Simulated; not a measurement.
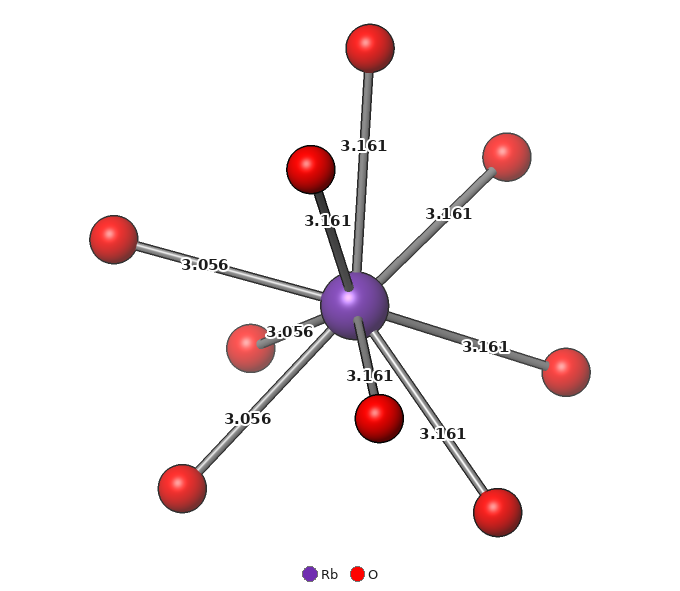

The surroundings of site Rb1 (at 0.000, 0.000, 0.802) in Rb2CdSe2O6 (R-3m), with bond lengths in Å.

Origin of the cell: the geometry relaxed with DFT, PBE, plane waves, PAW.

```xyz
33
Lattice="5.8460 0.0000 0.0000 -2.9230 5.0628 0.0000 0.0000 0.0000 20.1670" Properties=species:S:1:pos:R:3 pbc="T T T"
Rb    0.0000    0.0000   16.1735
Rb    0.0000    3.3752   17.4381
Cd    0.0000    0.0000    0.0000
Se    2.9230    1.6876   19.3603
Se    2.9230    1.6876   14.2513
O     4.2784    0.9051   18.6353
O     2.9230    3.2527   18.6353
O     1.5676    0.9051   18.6353
O     1.5676    2.4701   14.9763
O     4.2784    2.4701   14.9763
O     2.9230    0.1225   14.9763
Rb    2.9230    1.6876    2.7289
Rb    0.0000    0.0000    3.9934
Cd    2.9230    1.6876    6.7223
Se    0.0000    3.3752    5.9157
Se    0.0000    3.3752    0.8067
O     1.3554    2.5927    5.1907
O     0.0000    4.9403    5.1907
O    -1.3554    2.5927    5.1907
O    -1.3554    4.1577    1.5316
O     1.3554    4.1577    1.5316
O     0.0000    1.8101    1.5316
Rb    0.0000    3.3752    9.4512
Rb    2.9230    1.6876   10.7158
Cd    0.0000    3.3752   13.4447
Se    0.0000    0.0000   12.6380
Se    0.0000    0.0000    7.5290
O    -1.5676    4.2803   11.9130
O     0.0000    1.5651   11.9130
O     1.5676    4.2803   11.9130
O     4.4906    0.7825    8.2540
O     1.3554    0.7825    8.2540
O     2.9230    3.4977    8.2540
```

Bond valence s = exp((R0 − d)/b), R0 fitted to published crystal structures with b = 0.37 Å; R0 in Å: Rb+–O 2.222.

**Calculate the bond-valence sum of Rb1 from the bonds drawn.**

3 × 0.105 + 6 × 0.079 = 0.79 v.u., against a formal valence of 1: underbonded (bonds long for this ion) by 0.21.

Further R0 (Å): Cd2+–O 1.893; Se4+–O 1.796.

**And over the whole structure?**

```tsv
site	x, y, z	formal valence	bond-valence sum	difference
Rb1	0.000, 0.000, 0.802	+1	0.80	-0.20
Cd1	0.000, 0.000, 0.000	+2	1.65	-0.35
Se1	0.667, 0.333, 0.960	+4	3.67	-0.33
O1	0.821, 0.179, 0.924	−2	1.76	-0.24
```

These sums include all anions within 5 Å. The global instability index (root mean square of the differences over all atoms) is 0.26 v.u.: above 0.2, which by the usual rule of thumb marks a strained structure, or a parameter that doesn't suit the bond. Cells relaxed with PBE tend to have slightly long bonds, which would lower such sums; a cell held at other lengths needn't follow.

Run time: the PBE relaxation behind this (11 atoms in its input) took 47 s (wall time) on one NVIDIA H100 GPU, with 2 threads of AMD EPYC 7R13 (Zen 3). The host was shared, and the program was a development build.
